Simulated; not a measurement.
# Charge state 0 of V_C-Si_C in C (Fd-3m), part 2 of 2

One charge state (0) of a complex in C (Fd-3m), run in a cell of 128 host atoms with 1 site emptied and Si put on another atom's site.

Plane-wave PAW DFT, PBEsol; relaxation and single points of a defect supercell.

So far. Step 2 (Relaxation, PBEsol): Among the atoms that came to bonding distance: C78–Si54 1.98 Å (from 2.51); C84–Si54 1.98 Å (from 2.51); C85–Si54 1.99 Å (from 2.51).

### Step 3. Single point on the relaxed structure

Level of this step: plane-wave PAW DFT, PBEsol; single point of a neutral defect supercell on the structure relaxed with PBEsol; PAW set soft_1.

The relaxed structure is kept and the sampling changed to a 2×2×2 shifted mesh. This run also reports how far each state near the gap is spread, and the spin density at the nuclei.

The sampling is now a 2×2×2 shifted mesh.

File q0_M2.point/input.yaml:

```yaml
crystal:
  checkpoint: "../q0_M2.relax.run"
  host: checkpoint
basis:
  ecutwfc: 420
  xc_grid: 2
hamiltonian:
  xc: pbesol
  pseudopotentials: { kind: paw, paw: { folder: soft_1 }, xc_functional: pbe }
kpoints:
  mp_grid: { grid: [2, 2, 2], shift: [0.5, 0.5, 0.5] }
magnetization:
  spin_polarized: true
  initial_magnetization: 2
  spin_locking: { lock_magnetization: hard }
scf:
  occupations: { method: fermi_dirac, width: 0.01 }
  max_iter: 80
output:
  forces: true
  eigenvalues: true
  charged_corrections:
    epsilon: 5.87
    static_epsilon: 5.87
    defect_position: [0.40625, 0.53125, 0.53125]
  eigenstates: { localisation: true }
  populations: true
  efg: {}
  band_densities: [{ bands: [v1, v1] }, { bands: [c1, c1] }]
  write_density: true
  write_potential: true
  volumetric_format: npy
checkpoint:
  read: "../q0_M2.relax.run"
  write: "../q0_M2.point.run"
  compress: false
  write_wavefunctions: false
  write_every: 100000
```

Run with:

```console
$ dft run input.yaml --threads 4 --pin off --max-ram 15073MiB --backend cpu --events-out ev --progress --plain --runs-dir out
```

Numbers of over 12 decimals in the logs are rounded to 6 here.

Output:

```text
[...]
crystal.checkpoint: the structure is that of <dir>, a `relax` run, at its step 10: its result, under pbesol at a charge of 0 e; 127 atoms read, 0 with a starting moment; crystal.structure_sha256 for this input is
[...]
Crystal: 127 atoms, lattice volume = 718.100 Å³
Basis set: ecut = 420 eV, 14163 PW (Γ), exchange–correlation on 144×144×144 points (8 copies of the dense FFT grid, shifted against one another)
Bands: 382, of which v1, the nominal top of the filled ones, is band 254 counted from 1 (253 counted from 0)
Symmetry: 1 space group operations
[...]
k-points: 4 of 8 (time reversal used)
[...]
Stability of the state it starts from, as read at its close in the collinear treatment: not read negative (Ritz values of 1 − χ₀K, real part plus size of imaginary part, from 1.1 to 1.6, by its mixing steps under no symmetry); [...]
Starting moments: Σ|m| = 2 μB on 127 of 127 sites; this step starts from the density that it was given
[...]
iter 1 solved again at ethr=5.71e-6 eV; its pass at ethr=3.10e-3 eV (dr2=2.90e-2 eV) is discarded
[...]
SCF iter   7: F=-31696.093687 eV  HF=-31696.093687 eV  |F-HF|=4.11e-10  |Δ(HF+E_count)|=   6.36e-9  Δρ=3.00e-7 (↑2.80e-7 ↓3.00e-7)  dr2=1.27e-9  dr2_m=1.66e-10  M=2.000 μB ∫|m|=2.105 μB  ethr=3.46e-12  ⟨swp⟩=7.0  Hψ=12473  notcnv=0
SCF 1 converged in 7 iterations: F = -31696.093687 eV  dr2 = 1.27e-9
[...]
SCF converged after 7 iterations
[...]
Magnetization: 2.0000 μB (255.0000 up, 253.0000 down)
Absolute magnetization: 2.1116 μB (∫|ρ↑−ρ↓|, with the PAW one-centre terms)
[...]
Per-site moments (μB) at R_I (Å): [(0.000926, 0.634460), (0.00064733, 0.634432), (0.00158553, 0.634024), [... 124 left out ...]
Free energy (F): -31696.093687 eV
[...]
Internal energy: -31696.093687 eV  (E = F + TS)
E sigma→0 (E₀):  -31696.093687 eV
Fermi energy:    13.982256 (↑ 15.927720, ↓ 13.512475) eV
[...]
--- Forces (eV/Å), atoms counted from 1 ---
  atom   1  C      0.01752067     0.03443444     0.03436912
  atom   2  C     -0.01442943    -0.03009030    -0.02993288
  [... 49 atoms left out ...]
  atom  52  C      0.01537792    -0.02250684    -0.01411437
  atom  53  C      0.00810776     0.09577411     0.09733285
  atom  54  Si     0.00367866     0.00904520     0.01136237
  atom  55  C     -0.06650079    -0.02405986     0.08724968
  [... 5 atoms left out ...]
  atom  61  C     -0.05431279     0.07584753    -0.01415315
  [... 15 atoms left out ...]
  atom  77  C      0.03282127     0.00065228     0.05021819
  atom  78  C      0.04728548    -0.07732442     0.01110437
  [... 4 atoms left out ...]
  atom  83  C      0.03520419     0.05244916    -0.00154285
  atom  84  C      0.05109804     0.01753507    -0.08488067
  atom  85  C     -0.00505791    -0.09972549    -0.10324882
  [... 42 atoms left out ...]
  max |Σ_I F_I| component: 1.26e-6 eV/Å
--- PAW observables at the nuclei: V_zz in 10²¹ V/m², potentials from the cell's mean, atoms counted from 1 ---
  [... 102 lines on atoms farther from the defect left out ...]
  atom  52  C  V_zz =    +0.271714   η = 0.3666   by run symmetry: allowed
            electrostatic potential = -419.321467 V   contact ρ = 860.085270 e/Å³   contact ρ_s (e/Å³): all electrons -0.018385, valence -0.005972
  atom  53  C  V_zz =    -1.219312   η = 0.1413   by run symmetry: allowed
[...]
atom  54  Si V_zz =    +1.299888   η = 0.1295   by run symmetry: allowed
[...]
atom  55  C  V_zz =    -1.230396   η = 0.1533   by run symmetry: allowed
[...]
atom  61  C  V_zz =    -1.232830   η = 0.1528   by run symmetry: allowed
[...]
atom  77  C  V_zz =    +0.263457   η = 0.4012   by run symmetry: allowed
[...]
atom  78  C  V_zz =    -1.225314   η = 0.1527   by run symmetry: allowed
[...]
atom  83  C  V_zz =    +0.263340   η = 0.4010   by run symmetry: allowed
[...]
atom  84  C  V_zz =    -1.223966   η = 0.1530   by run symmetry: allowed
[...]
atom  85  C  V_zz =    -1.198126   η = 0.1411   by run symmetry: allowed
[...]
--- Band table (eV; the first three rows and the last of 8) ---
[...]
[... further k-points left out ...]
--- Löwdin populations: 127 sites ---
  site symbol       q [e]    m [muB]
     0      C      3.9867     0.0014
     1      C      3.9868     0.0009
  [... 49 atoms left out ...]
    51      C      3.9797     0.0057
    52      C      4.1622     0.2296
    53     Si      3.1540    -0.0529
    54      C      4.1625     0.2283
  [... 5 atoms left out ...]
    60      C      4.1627     0.2279
  [... 15 atoms left out ...]
    76      C      3.9798     0.0059
    77      C      4.1623     0.2291
  [... 4 atoms left out ...]
    82      C      3.9798     0.0059
    83      C      4.1622     0.2293
    84      C      4.1612     0.2326
  [... 42 atoms left out ...]
  spilling = 0.003377 (of n_electrons = 508.000000)
--- Band densities, each state counted as filled ---
  window                                       electrons  max residual (eV)  cut levels
  bands: [v1, v1]                    1.000000 + 1.000000             1.9e-4           0
  bands: [c1, c1]                    1.000000 + 1.000000             1.6e-4           0
```

It took 4.6 min on 4 threads of Arm Neoverse V2, shared host; peak memory 5.5 GiB.

In the SCF lines HF is the Harris–Foulkes energy and dr2 the Hartree energy of the density residual, in eV; the loop may stop once dr2 is under the threshold and the program's other checks hold. Hψ counts applications of the Hamiltonian.

Under PBEsol at a 2×2×2 shifted mesh the largest force component on this structure is 0.10 eV/Å, so it isn't at rest in these settings.

States next to the filling edge at the first k-point, on the run's own zero (eigenstates.tsv). The participation number counts the atoms that a state is spread over, of 127; bands count from 0.

```csv
spin,band,energy (eV),occupation,participation,largest share on,share
down,247,12.146,1.00,112.9,C53,0.02
down,248,12.359,1.00,79.0,Si54,0.04
down,249,12.620,1.00,28.8,Si54,0.09
down,250,12.738,1.00,61.0,Si54,0.06
down,251,12.945,1.00,96.2,Si54,0.03
down,252,13.119,1.00,121.1,C44,0.01
down,253,14.103,0.00,14.4,C85,0.17
down,254,14.425,0.00,16.5,C84,0.12
down,255,18.033,0.00,120.9,C38,0.01
down,256,18.065,0.00,121.7,C26,0.01
down,257,18.076,0.00,120.5,C95,0.01
up,249,12.397,1.00,34.2,Si54,0.08
up,250,12.617,1.00,86.5,C53,0.04
up,251,12.850,1.00,88.8,C78,0.03
up,252,13.093,1.00,120.6,C85,0.01
up,253,13.708,1.00,18.5,C85,0.14
up,254,14.057,1.00,21.9,C84,0.10
up,255,18.016,0.00,121.4,Si54,0.01
up,256,18.048,0.00,121.5,Si54,0.01
up,257,18.059,0.00,120.9,C95,0.01
up,258,18.091,0.00,115.7,C95,0.01
up,259,18.094,0.00,120.7,C64,0.01
```

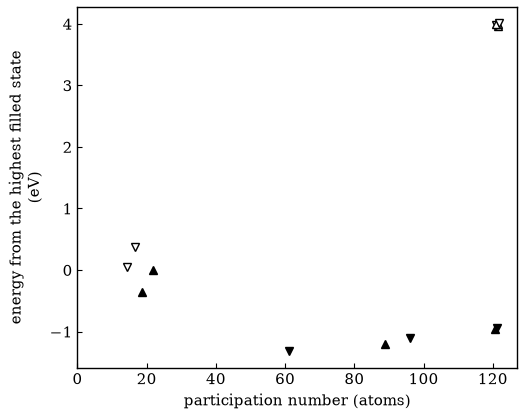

States next to the filling edge at the first k-point: energy against spread. Filled marks are occupied, open marks empty; triangles up and down are the spins.

Under PBEsol at the first k-point of a 2×2×2 shifted mesh, the highest filled state is spin up, spread over 22 of 127 atoms, and the lowest empty one, 0.05 eV above it, is spin down, spread over 14 of 127 atoms.

Löwdin populations of the atoms near the centre, and their excess over far atoms of the same element, which can also hold differences between inequivalent host sites (the log counts sites from 0):

```csv
atom,distance from the centre (Å),electrons,excess
Si54,0.01,3.154,-
C84,1.98,4.162,0.176
C78,1.98,4.162,0.176
C85,1.98,4.161,0.175
C61,1.98,4.163,0.176
C53,1.99,4.162,0.176
C55,1.99,4.162,0.176
C83,2.66,3.980,-0.007
```

The largest moments in the atoms' spheres: C85 0.11, C53 0.10, C84 0.10, C78 0.10, C55 0.10, C61 0.10 μB.

Contact couplings A = (2/3) μ0 ge μB gN μN ρs / (2S h), for each element's most abundant magnetic isotope:

```csv
atom,isotope,distance from the centre (Å),contact spin density (e/Å³),A (MHz)
Si54,29Si,0.01,-0.658,43.3
C78,13C,1.98,0.383,31.9
C84,13C,1.98,0.383,31.9
C61,13C,1.98,0.381,31.7
C55,13C,1.99,0.380,31.6
C85,13C,1.98,0.377,31.4
C53,13C,1.99,0.372,31.0
C89,13C,4.07,0.0582,4.8
C72,13C,4.07,0.0581,4.8
C41,13C,4.08,0.0579,4.8
```

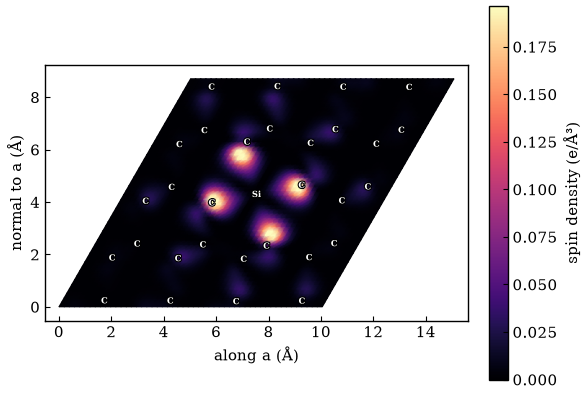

Spin density in the ac plane at fractional y = 0.531, through the centre, with atoms of C and Si within 0.45 Å of it.

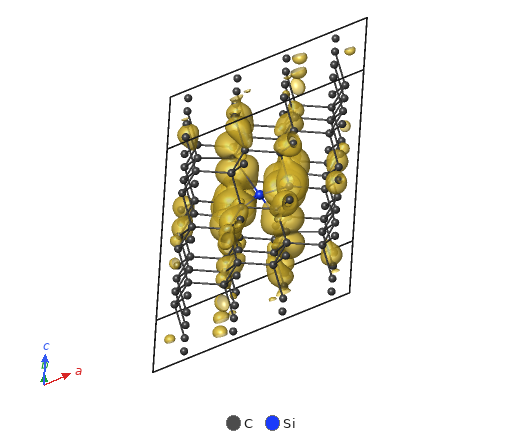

Surface of spin density = 0.0089 e/Å³, which holds about 70 % of the integral of its size. Bonds to atoms that aren't drawn are left out.

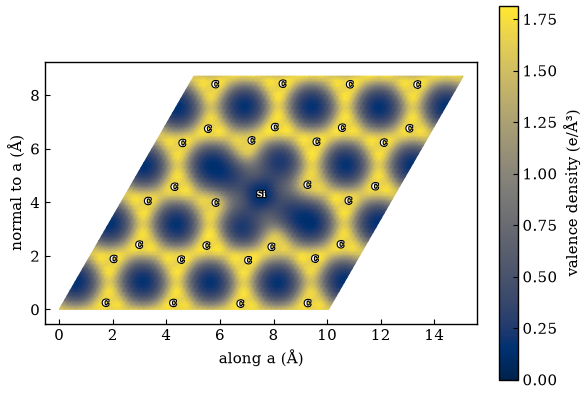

Valence density in the ac plane at fractional y = 0.531, through the centre, with atoms of C and Si within 0.45 Å of it. It is the smooth field of the valence electrons, not physical close to the nuclei.

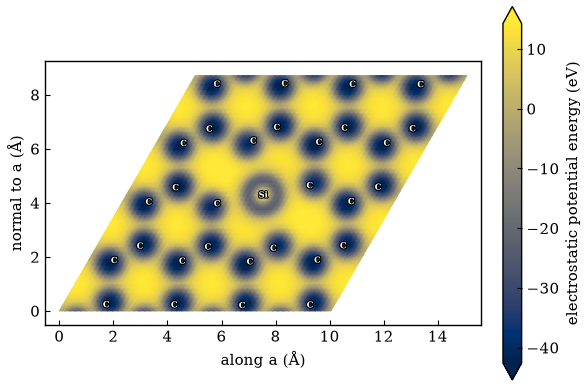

Electrostatic potential energy in the ac plane at fractional y = 0.531, through the centre, with atoms of C and Si within 0.45 Å of it. With pseudopotentials it is smooth inside the atoms' cores, unlike the true potential.

From the caveats of place-levels on the PBEsol run of this state at a 2×2×2 shifted mesh, each cut to its opening words:

- charge 0 (2 μB): its moments are held at its close (magnetization.spin_locking), by a field of 0.075 eV a Bohr magneton, and its energy and levels are of the state that this [...]

### Step 4. Results

| Item | Value |
| --- | --- |
| charge | 0 |
| total moment | 2.00 μB, locked in the input |
| energy gained in the first finished relaxation of this state as set up | 13.72 eV, from the randomly displaced start |
| largest displacement from the ideal sites | 0.76 Å |
| atoms nearest to the centre | Si 0.01, C 1.98, C 1.98, C 1.98, C 1.98, C 1.99, C 1.99 Å |
| highest filled state at the first k-point | spin up, spread over 22 of 127 atoms |
| lowest empty state at the first k-point | 0.05 eV above it, spin down, spread over 14 of 127 atoms |
| largest contact hyperfine coupling | 43 MHz (29Si, Si54) |

**Reading.** At charge 0 the cell relaxes by 13.72 eV from its start (a figure that depends in part on that start) in its first finished relaxation; after the last one (PBEsol) atoms stand up to 0.76 Å from the ideal sites; at the first k-point the highest filled state is spread over 22 of 127 atoms and the lowest empty one lies 0.05 eV above it. place-levels (PBEsol) holds charge 0 at 0 μB (lowest) and 2 μB (0.00 eV over the lowest), and puts (+1/0) at 0.05 eV and (0/−1) at 0.97 eV above the valence top, with a gap of 4.02 eV. The energy fell by 13.718 eV from the randomly displaced start; against the sites as typed, Si54 ends farthest off, by 0.76 Å, once the mean shift is taken out. Limits: PBEsol makes the gap too small and tends to spread out bound carriers; force components of up to 0.10 eV/Å remain in a run at the final settings.

[Logs are printed without paths, hosts, clocks, repeated set-up lines and the standing remarks that a program may print on its own settings, such as how far it seeks lower states.]

[Hosts, paths, dates, database ids (printed as entryN), source tags and the programs' standing remarks are cut or masked in the printed files.]

[A defect's name tells the site on which it was built; relaxed atoms can leave that site.]

[For some hosts the program warned that the k-mesh of the response run may be too coarse for force constants and the static dielectric constant; such warnings are not shown here.]
